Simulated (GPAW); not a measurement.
# Near-edge structure at the Ag L₃ edge of LiAg (Pm-3m)

Aim: the near-edge shape at the Ag L₃ edge of LiAg (Pm-3m), and what the core hole does to it.

Program: GPAW 26.7.0. Level of theory: X-ray absorption from dipole matrix elements to empty bands, plane-wave PAW LDA. Results are calculated unless marked as measured.

## Step 1: The structure

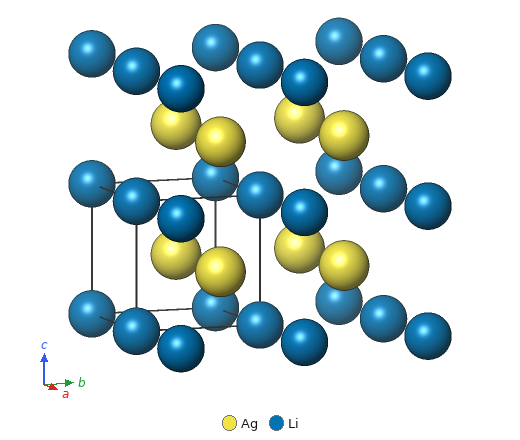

The starting structure, seen slightly off an axis (silver yellow, lithium blue). 2×2×2 cells are drawn. Some periodic images of atoms are drawn too.

Coordinates:

```cif
data_structure
_symmetry_space_group_name_H-M 'Pm-3m'
_symmetry_Int_Tables_number 221
_cell_length_a 3.1680
_cell_length_b 3.1680
_cell_length_c 3.1680
_cell_angle_alpha 90.000
_cell_angle_beta 90.000
_cell_angle_gamma 90.000
_cell_volume 31.79
loop_
_atom_site_label
_atom_site_type_symbol
_atom_site_symmetry_multiplicity
_atom_site_Wyckoff_symbol
_atom_site_fract_x
_atom_site_fract_y
_atom_site_fract_z
_atom_site_occupancy
Ag1 Ag 1 b 0.50000 0.50000 0.50000 1
Li1 Li 1 a 0.00000 0.00000 0.00000 1
```

## Step 2: Ground state of the crystal

A plain self-consistent run shows whether there is a gap, which decides the set-up of the core-hole run.

Input file scf.py:

```python
import numpy as np
from ase import Atoms
from ase.parallel import parprint, paropen
from gpaw import GPAW, PW, FermiDirac, Mixer, MixerDif, setup_paths
from gpaw.test import gen
setup_paths.insert(0, '.')
gen('Ag', name='nch2p', xcname='LDA', corehole=(2, 1, 0), write_xml=True)
from gpaw.mpi import world
world.barrier()

atoms = Atoms('AgLi',
    cell=[[3.168, 0, 0],
     [0, 3.168, 0],
     [0, 0, 3.168]],
    scaled_positions=[[0.5, 0.5, 0.5],
     [0, 0, 0]],
    pbc=True)
atoms.calc = calc = GPAW(legacy_gpaw=True, mode=PW(500), xc='LDA', setups={0: 'nch2p'},
    kpts={'size': (8, 8, 8), 'gamma': True}, occupations=FermiDirac(0.05),
    charge=0, mixer=Mixer(0.1, 5, 50), maxiter=150,
    convergence={'density': 0.0001}, txt='scf.txt')
energy = atoms.get_potential_energy() + calc.get_reference_energy()
ef = calc.get_fermi_level()
out = dict(energy=energy, fermi=ef, forces=atoms.get_forces().tolist())
parprint(f'all-electron energy {energy:.4f} eV, Fermi level {ef:.4f} eV')
ev = np.array([[calc.get_eigenvalues(k, s) for k in range(len(calc.get_ibz_k_points()))] for s in range(calc.get_number_of_spins())])
out['homo'], out['lumo'], out['counts'] = ev[ev < ef].max(), ev[ev > ef].min(), sorted(set((ev < ef).sum((0, 2)).tolist()))
out['filled'] = (ev[:, 0] < ef).sum(1).tolist()
import json
with paropen('out.json', 'w') as f:
    json.dump(out, f)
```

Launch:

```console
> OMP_NUM_THREADS=1 mpirun -n 4 gpaw python scf.py
```

Numbers of over 12 decimals in the logs are rounded to 6 here.

The program printed:

```text
Input parameters:
  convergence: {density: 0.0001}
  kpts: {gamma: True,
         size: (8, 8, 8)}
  maxiter: 150
  mixer: {backend: pulay,
          beta: 0.1,
          method: separate,
          nmaxold: 5,
          weight: 50}
  mode: {ecut: 500.0,
         name: pw}
  occupations: {fixmagmom: False,
                name: fermi-dirac,
                width: 0.05}
  setups: {0: nch2p}

Initialize ...

[... PAW data sets ...]

Reference energy: -144664.141049  # eV

Spin-paired calculation

[... convergence settings ...]
Symmetries present (total): 48
  [... symmetry matrices ...]

512 k-points: 8 x 8 x 8 Monkhorst-Pack grid + [1/16,1/16,1/16]
35 k-points in the irreducible part of the Brillouin zone
       k-points in crystal coordinates                weights
   0:     0.00000000    0.00000000    0.00000000          1/512
   1:     0.12500000    0.00000000    0.00000000          6/512
   2:     0.12500000    0.12500000    0.00000000         12/512
   3:     0.12500000    0.12500000    0.12500000          8/512
   4:     0.25000000    0.00000000    0.00000000          6/512
   5:     0.25000000    0.12500000    0.00000000         24/512
   6:     0.25000000    0.12500000    0.12500000         24/512
   7:     0.25000000    0.25000000    0.00000000         12/512
   8:     0.25000000    0.25000000    0.12500000         24/512
   9:     0.25000000    0.25000000    0.25000000          8/512
          ...
  34:     0.50000000    0.50000000    0.50000000          1/512

Wave functions: Plane wave expansion
  Cutoff energy: 500.000 eV
  Number of coefficients (min, max): 784, 840
  Pulay-stress correction: 0.000000 eV/Ang^3 (de/decut=0.000000)
  Using FFTW library
  Wavefunction extrapolation:
    Improved wavefunction reuse through dual PAW basis

Occupation numbers: Fermi-Dirac:
  width: 0.0500  # eV

Eigensolver
   Davidson(niter=2)

Densities:
  Coarse grid: 18*18*18 grid
  Fine grid: 36*36*36 grid
  Total Charge: 0.000000

Density mixing:
  Method: separate
  Backend: pulay
  Linear mixing parameter: 0.1
  old densities: 5
  Width of damping distribution: 1.1
  Damping of long wavelength oscillations: 50

[... Hamiltonian set-up ...]
Number of atoms: 2
Number of atomic orbitals: 16
Number of bands in calculation: 15
Number of valence electrons: 18
Bands to converge: occupied

... initialized

Initializing position-dependent things.

Density initialized from atomic densities
Creating initial wave functions:
  15 bands from LCAO basis set

Positions:
   0 Ag     1.584000    1.584000    1.584000    ( 0.0000,  0.0000,  0.0000)
   1 Li     0.000000    0.000000    0.000000    ( 0.0000,  0.0000,  0.0000)

Unit cell:
           periodic     x           y           z      points  spacing
  1. axis:    yes    3.168000    0.000000    0.000000    18     0.1760
  2. axis:    yes    0.000000    3.168000    0.000000    18     0.1760
  3. axis:    yes    0.000000    0.000000    3.168000    18     0.1760

  Lengths:   3.168000   3.168000   3.168000
  Angles:   90.000000  90.000000  90.000000

Effective grid spacing dv^(1/3) = 0.1760

iter:   1    -7.254775
iter:   2    -6.732670   -2.02  -1.27
iter:   3    -6.379136   -2.08  -1.43
iter:   4    -6.365891   -3.48  -1.86
iter:   5    -6.352050   -3.23  -2.01
iter:   6    -6.351705   -4.56  -2.86
iter:   7    -6.351753c  -5.32  -3.04
iter:   8    -6.351608c  -5.40  -3.11
iter:   9    -6.351607c  -6.63  -4.00
iter:  10    -6.351607c  -7.21  -4.33c
iter:  11    -6.351607c  -7.93c -4.90c

Converged after 11 iterations.

Dipole moment: (0.000000, 0.000000, 0.000000) |e|*Ang

Energy contributions relative to reference atoms: (reference = -144664.141049)

Kinetic:         -3.650289
Potential:       +2.304808
External:        +0.000000
XC:              -5.162449
Entropy (-ST):   -0.003161
Local:           +0.157904
SIC:             +0.000000
--------------------------
Free energy:     -6.353188
Extrapolated:    -6.351607

Showing only first 2 kpts
 Kpt  Band  Eigenvalues  Occupancy
  0     7      0.73786    2.00000
  0     8      0.73786    2.00000
  0     9     11.35350    0.00000
  0    10     11.35350    0.00000

  1     7      0.65285    2.00000
  1     8      0.74493    2.00000
  1     9      9.97509    0.00000
  1    10     11.70828    0.00000

Fermi level: 4.49203

No gap
No difference between direct/indirect transitions

Forces in eV/Ang:
  0 Ag   -0.00000   -0.00000   -0.00000
  1 Li   -0.00000   -0.00000   -0.00000
Scalar-relativistic atomic LDA calculation for Ag (Silver, Z=47)
Core hole in 2p state (2p occupation: 6.0)
750 radial gridpoints.
|------------------------------------------------|
|------------------------------------------------|
[... the atom generator's iteration count ...]

Energy contributions:
-------------------------
Kinetic:    +5510.000836
XC:          -144.101411
Potential: -10674.873107
-------------------------
Total:      -5308.973682

state      eigenvalue         ekin         rmax
-----------------------------------------------
1s^2.0 :  -928.776947  1179.357643        0.020
2s^2.0 :  -136.824728   242.894140        0.114
2p^6.0 :  -122.903624   232.029195        0.091
3s^2.0 :   -25.066491    67.390895        0.333
3p^6.0 :   -20.478896    62.614659        0.326
3d^10.0:   -13.189680    56.492786        0.273
4s^2.0 :    -3.490816    17.123243        0.822
4p^6.0 :    -2.156374    14.169811        0.875
4d^10.0:    -0.281652     7.720670        1.037
5s^1.0 :    -0.173029     1.452445        2.486
5p^0.0 :    -0.031010     0.511555        3.670
-----------------------------------------------
(units: Bohr and Hartree)

Generating PAW setup
Kinetic energy of the core from tauc = 5480.834994470543
Cutoffs:
rc(s)=2.430
rc(p)=2.510
rc(d)=2.230
rc(vbar)=2.460
rc(comp)=2.370
rc(nct)=2.510

Kinetic energy of the core states: 5346.322821
Charge: 0.0
Core electrons: 30.0
Valence electrons: 17.0
Pseudo-core charge: 0.069447
Shape function alpha=1.780
Pseudo-electron charge 6.189384
state    eigenvalue         norm
--------------------------------
5s(1) :    -0.173029     1.052842
*s    :     0.826971
4p(6) :    -2.156374     0.098157
5p(0) :    -0.031010     1.000632
4d(10):    -0.281652     0.447815
*d    :     0.718348
--------------------------------

Diagonalizing with gridspacing h=0.050

state   all-electron     PAW
-------------------------------
5s:      -0.173029    -0.173164
4p:      -2.156374    -2.156890
4d:      -0.281652    -0.282465
*f:                    0.070818
-------------------------------
all-electron energy -144670.4927 eV, Fermi level 4.4920 eV
```

Run time: 5.5 s. Hardware: 4 MPI ranks of Arm Neoverse V2, shared host; peak memory 0.16 GiB; 21 s of CPU time.

The mesh shows no gap, so the system is treated as a metal and the core electron is put at the Fermi level (neutral cell).

## Step 3: Spectrum without a core hole, Ag atom 1

This cheap baseline ignores the attraction of the hole: it shows the absorber's empty states as they are in the ground state. The data set with a hole of occupation 0 only carries the core orbital.

The absorber has 8 Li at 2.74 Å and 6 Ag at 3.17 Å (cube and octahedron, as in bcc, site symmetry m-3m).

Input file xas.py:

```python
import numpy as np
from ase import Atoms
from ase.parallel import parprint, paropen
from gpaw import GPAW, PW, FermiDirac, Mixer, MixerDif, setup_paths
from gpaw.test import gen
setup_paths.insert(0, '.')
gen('Ag', name='nch2p', xcname='LDA', corehole=(2, 1, 0), write_xml=True)
from gpaw.mpi import world
world.barrier()

atoms = Atoms('AgLi',
    cell=[[3.168, 0, 0],
     [0, 3.168, 0],
     [0, 0, 3.168]],
    scaled_positions=[[0.5, 0.5, 0.5],
     [0, 0, 0]],
    pbc=True)
atoms.calc = calc = GPAW(legacy_gpaw=True, mode=PW(500), xc='LDA', setups={0: 'nch2p'},
    kpts={'size': (11, 11, 11), 'gamma': True}, occupations=FermiDirac(0.1),
    charge=0, mixer=Mixer(0.1, 5, 50), maxiter=150,
    convergence={'density': 0.0001}, txt='scf.txt')
energy = atoms.get_potential_energy() + calc.get_reference_energy()
ef = calc.get_fermi_level()
out = dict(energy=energy, fermi=ef, forces=atoms.get_forces().tolist())
parprint(f'all-electron energy {energy:.4f} eV, Fermi level {ef:.4f} eV')
ev = np.array([[calc.get_eigenvalues(k, s) for k in range(len(calc.get_ibz_k_points()))] for s in range(calc.get_number_of_spins())])
out['homo'], out['lumo'], out['counts'] = ev[ev < ef].max(), ev[ev > ef].min(), sorted(set((ev < ef).sum((0, 2)).tolist()))
out['filled'] = (ev[:, 0] < ef).sum(1).tolist()

from ase.units import Ha
from gpaw.xas import dipole_matrix_elements
nb = int(calc.get_number_of_electrons() / 2) + 22
top = nb
nscf = calc.fixed_density(kpts={'size': (8, 8, 8), 'gamma': True},
    convergence={'eigenstates': 1.0}, txt='nscf.txt')
nscf.diagonalize_full_hamiltonian(nbands=nb)
cell = atoms.cell.array
ops = [cell.T @ U.T @ np.linalg.inv(cell.T) for U in nscf.wfs.kd.symmetry.op_scc]
E = np.arange(-25, 34, 0.1)
fwhm = np.interp(E, [4, 25], [2.4, 3.5])
Y, X, zero, highest = 0, 0, 1e9, 1e9
for spin in range(nscf.get_number_of_spins()):
    wfs = nscf.wfs
    A = dipole_matrix_elements(wfs.setups[0])
    eps = np.zeros((wfs.kd.nibzkpts, nb))
    d = np.zeros((3, A.shape[1], wfs.kd.nibzkpts, nb), complex)
    for kpt in wfs.kpt_u:
        if kpt.s == spin and 0 in kpt.P_ani:
            eps[kpt.k] = kpt.eps_n * Ha
            d[:, :, kpt.k] = (kpt.weight * wfs.nspins / 2) ** 0.5 * np.inner(A, kpt.P_ani[0])
    world.sum(eps)
    world.sum(d)
    T = np.einsum('amkn,bmkn->abkn', d, d.conj()).real
    T = sum(np.einsum('ai,ijkn,bj->abkn', R, T, R) for R in ops) / len(ops)
    empty = eps > ef
    zero, highest = min(zero, eps[empty].min()), min(highest, eps[:, top - 1].min())
    lines = [(eps, T, empty)] if spin == 0 else lines + [(eps, T, empty)]
for eps, T, empty in lines:
    f = np.einsum('aakn->akn', T).reshape(3, -1)
    x = eps.ravel() - zero
    w = np.interp(x, E, fwhm) / 2.35482
    g = np.exp(-0.5 * ((E[:, None] - x) / w) ** 2) / (w * (2 * np.pi) ** 0.5)
    Y = Y + (f * empty.ravel()) @ g.T
    X = X + (f * ~empty.ravel()) @ g.T
out.update(E=E.round(2).tolist(), xas=Y.tolist(), xes=X.tolist(), zero=zero, valid=highest - zero, nk=len(eps), nb=nb)
for i in range(0, len(E), 10):
    parprint(f'{E[i]:7.2f}', *(f'{v:10.3e}' for v in Y[:, i]))
import json
with paropen('out.json', 'w') as f:
    json.dump(out, f)
```

Launch:

```console
> OMP_NUM_THREADS=1 mpirun -n 4 gpaw python xas.py
```

The program printed:

```text
Input parameters:
  convergence: {density: 0.0001}
  kpts: {gamma: True,
         size: (11, 11, 11)}
  maxiter: 150
  mixer: {backend: pulay,
          beta: 0.1,
          method: separate,
          nmaxold: 5,
          weight: 50}
  mode: {ecut: 500.0,
         name: pw}
  occupations: {fixmagmom: False,
                name: fermi-dirac,
                width: 0.1}
  setups: {0: nch2p}

Initialize ...

[...]
*d    :     0.718348
--------------------------------

Diagonalizing with gridspacing h=0.050

state   all-electron     PAW
-------------------------------
5s:      -0.173029    -0.173164
4p:      -2.156374    -2.156890
4d:      -0.281652    -0.282465
*f:                    0.070818
-------------------------------
all-electron energy -144670.4673 eV, Fermi level 4.5913 eV
[...]
32.00  4.695e-06  4.695e-06  4.695e-06
  33.00  4.409e-06  4.409e-06  4.409e-06
[key lines of the parts left out:]
Converged after 11 iterations.
Dipole moment: (0.000000, 0.000000, 0.000000) |e|*Ang
Free energy:     -6.336259
Fermi level: 4.59128
```

The job ended after 19 s (4 MPI ranks; peak memory 0.24 GiB).

The Ag L₃ spectrum, Ag atom 1, no core hole (energy from the lowest empty level; intensity scaled to a mean of 1 over the first 20 eV):

```csv
E (eV),intensity
-2.0,0.02
-0.5,0.25
1.0,0.71
2.5,0.72
4.0,0.79
5.5,1.15
7.0,1.65
8.5,1.40
10.0,1.12
11.5,1.00
13.0,0.94
14.5,0.99
16.0,0.82
17.5,0.76
19.0,1.01
20.5,1.25
22.0,1.30
23.5,1.27
25.0,1.23
26.5,1.21
28.0,1.16
29.5,1.18
31.0,1.29
```

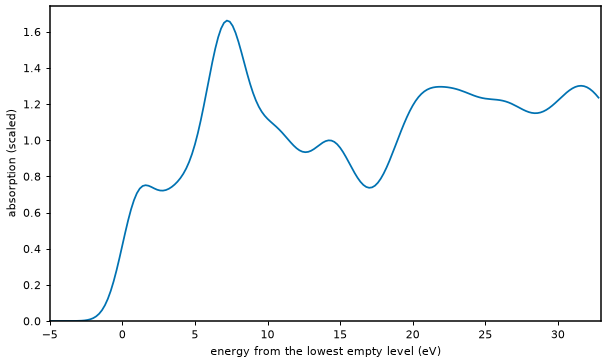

The Ag L₃ edge, Ag atom 1, no core hole: main maxima at 7.2, 14.2 and 21.8 eV.

Main maxima below 30 eV (height): 7.2 eV (1.66), 14.2 eV (1.00) and 21.8 eV (1.30). At an L edge the dipole rule selects empty d and s states; the absorber's d shell is nominally full, so the onset shows only d character mixed into the empty bands.

The same matrix elements for filled bands give the Ag L₃ emission of Ag atom 1 (ground-state approximation; energy from the lowest empty level, largest value 1):

```csv
E (eV),emission
-24.0,0.00
-22.5,0.00
-21.0,0.00
-19.5,0.00
-18.0,0.00
-16.5,0.00
-15.0,0.00
-13.5,0.00
-12.0,0.00
-10.5,0.00
-9.0,0.00
-7.5,0.03
-6.0,0.45
-4.5,1.00
-3.0,0.40
-1.5,0.06
0.0,0.01
1.5,0.00
3.0,0.00
```

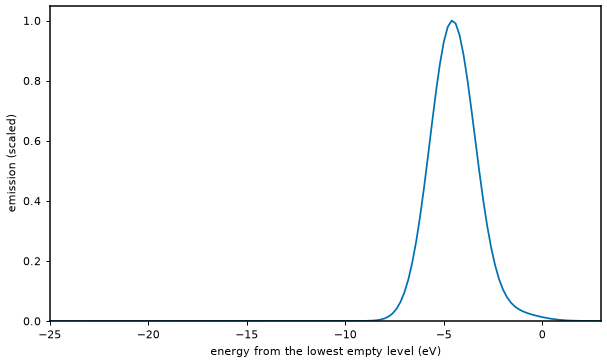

X-ray emission from the filled bands.

Emission maxima: -4.6 eV (1.00).

## Step 4: Supercell without a hole, the energy reference

The photon energy needs a difference of total energies, so the cell and mesh of the coming hole run are first run without a hole.

scf.py: that of step 2 with these lines changed.

```diff
@@ -10,11 +10,27 @@
 
-atoms = Atoms('AgLi',
-    cell=[[3.168, 0, 0],
-     [0, 3.168, 0],
-     [0, 0, 3.168]],
-    scaled_positions=[[0.5, 0.5, 0.5],
-     [0, 0, 0]],
+atoms = Atoms('Ag9Li9',
+    cell=[[0, -6.336, 3.168],
+     [3.168, 0, 6.336],
+     [-6.336, 3.168, 0]],
+    scaled_positions=[[0.72222222, 0.38888889, 0.94444444],
+     [0.83333333, 0.83333333, 0.16666667],
+     [0.05555556, 0.72222222, 0.61111111],
+     [0.27777778, 0.61111111, 0.05555556],
+     [0.94444444, 0.27777778, 0.38888889],
+     [0.5, 0.5, 0.5],
+     [0.16666667, 0.16666667, 0.83333333],
+     [0.38888889, 0.05555556, 0.27777778],
+     [0.61111111, 0.94444444, 0.72222222],
+     [0, 0, 0],
+     [0.11111111, 0.44444444, 0.22222222],
+     [0.33333333, 0.33333333, 0.66666667],
+     [0.55555556, 0.22222222, 0.11111111],
+     [0.22222222, 0.88888889, 0.44444444],
+     [0.77777778, 0.11111111, 0.55555556],
+     [0.44444444, 0.77777778, 0.88888889],
+     [0.66666667, 0.66666667, 0.33333333],
+     [0.88888889, 0.55555556, 0.77777778]],
     pbc=True)
 atoms.calc = calc = GPAW(legacy_gpaw=True, mode=PW(500), xc='LDA', setups={0: 'nch2p'},
-    kpts={'size': (8, 8, 8), 'gamma': True}, occupations=FermiDirac(0.05),
+    kpts={'size': (4, 4, 4), 'gamma': True}, occupations=FermiDirac(0.1),
     charge=0, mixer=Mixer(0.1, 5, 50), maxiter=150,
```

Launch:

```console
> OMP_NUM_THREADS=1 mpirun -n 4 gpaw python scf.py
```

The program printed:

```text
Input parameters:
  convergence: {density: 0.0001}
  kpts: {gamma: True,
         size: (4, 4, 4)}
  maxiter: 150
  mixer: {backend: pulay,
          beta: 0.1,
          method: separate,
          nmaxold: 5,
          weight: 50}
  mode: {ecut: 500.0,
         name: pw}
  occupations: {fixmagmom: False,
                name: fermi-dirac,
                width: 0.1}
  setups: {0: nch2p}

Initialize ...

[...]
*s    :     0.826971
4p(6) :    -2.156374     0.098157
5p(0) :    -0.031010     1.000632
4d(10):    -0.281652     0.447815
*d    :     0.718348
--------------------------------

Diagonalizing with gridspacing h=0.050

state   all-electron     PAW
-------------------------------
5s:      -0.173029    -0.173164
4p:      -2.156374    -2.156890
4d:      -0.281652    -0.282465
*f:                    0.070818
-------------------------------
all-electron energy -1302034.1835 eV, Fermi level 4.6375 eV
[key lines of the parts left out:]
Converged after 12 iterations.
Dipole moment: (0.000023, -0.000023, 0.000023) |e|*Ang
Free energy:    -57.008615
Fermi level: 4.63753
```

Run time: 2.9 min. Hardware: 4 MPI ranks; peak memory 0.53 GiB.

Reference energy: -1302034.184 eV with the cores included.

[end of part 1 of 2]

[Banner, clock and machine lines of the logs are left out without a mark of their own.]

[Logs are printed without paths, hosts, clocks, repeated set-up lines and the standing remarks that a program may print on its own settings, such as how far it seeks lower states.]

[Hosts, paths, dates, database ids (printed as entryN), source tags and the programs' standing remarks are cut or masked in the printed files.]

[Lists of maxima count a maximum above −3 eV only where it reaches 4 % of the highest in the window and stands out from its surroundings by 2 % of it (1.5 % where it reaches 55 %); shoulders and weaker maxima are passed over, and of the rest the first, up to two pre-edge ones and the few strongest are named.]
